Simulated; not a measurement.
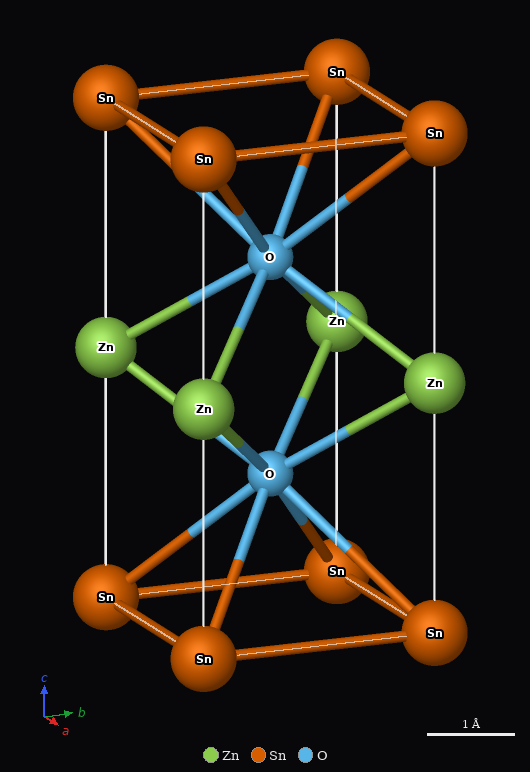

Drawn in the ball-and-stick manner and seen slightly off an axis. The frame is the conventional unit cell; atoms at its boundary are shown with their periodic copies. Cell: a = 2.90 Å, b = 2.90 Å, c = 5.99 Å, α = 90.00°, β = 90.00°, γ = 90.00°.

Origin of the cell: a structure type filled with these elements by a generator (whether the compound takes this form wasn't checked). Earlier steps of the study may have refined or changed the cell and positions. It was run through an electronic-structure code as a DFT input.

### What structure is drawn here?

The formula is ZnSnO2. Its lattice is primitive tetragonal, its space group P4/mmm (No. 123). The cell holds 4 atoms (1 Zn, 1 Sn, 2 O), Z = 1. Within bonding distance, the neighbour counts come to Zn 8, Sn 12 and O 8.

Run with DFT PBE, scalar-relativistic, plane waves, PAW and these settings: a kinetic-energy cutoff of 420 eV, the zone sampled with 16×16×8 points, Gaussian smearing of 0.1 eV, no spin polarisation.

### What does the calculation say: metal or gapped?

A metal: bands cross the Fermi level.

### What net charge does each kind of atom have (Bader)?

Zn +1.16 e; Sn +1.15 e; O -1.16 e.

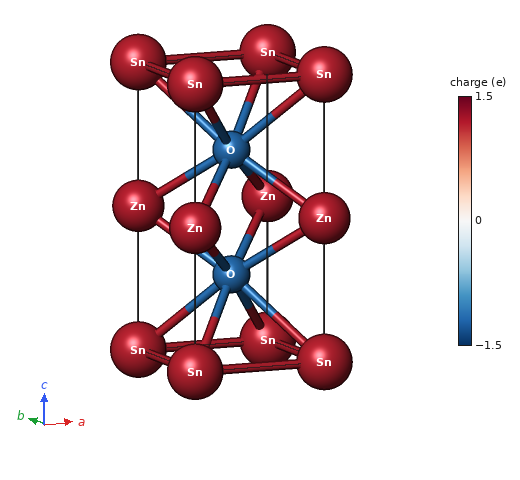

The atoms coloured by those charges. The run's cell of 4 atoms is drawn.

### Can this geometry be taken as optimised?

Yes. All forces vanish to within 0.01 eV/Å. The pressure is 0.0 GPa, close to zero.

The PBE single point behind this (4 atoms in its input) took 74 s of wall time on one thread of Intel Xeon at 2.7 GHz, with a peak memory of 0.64 GiB. Command: `dft run input.yaml --threads 1 --pin off --max-ram 2560MiB --backend cpu --events-out ev --progress --plain --runs-dir out`. The host was shared, so the time is rough. The program was a development build.
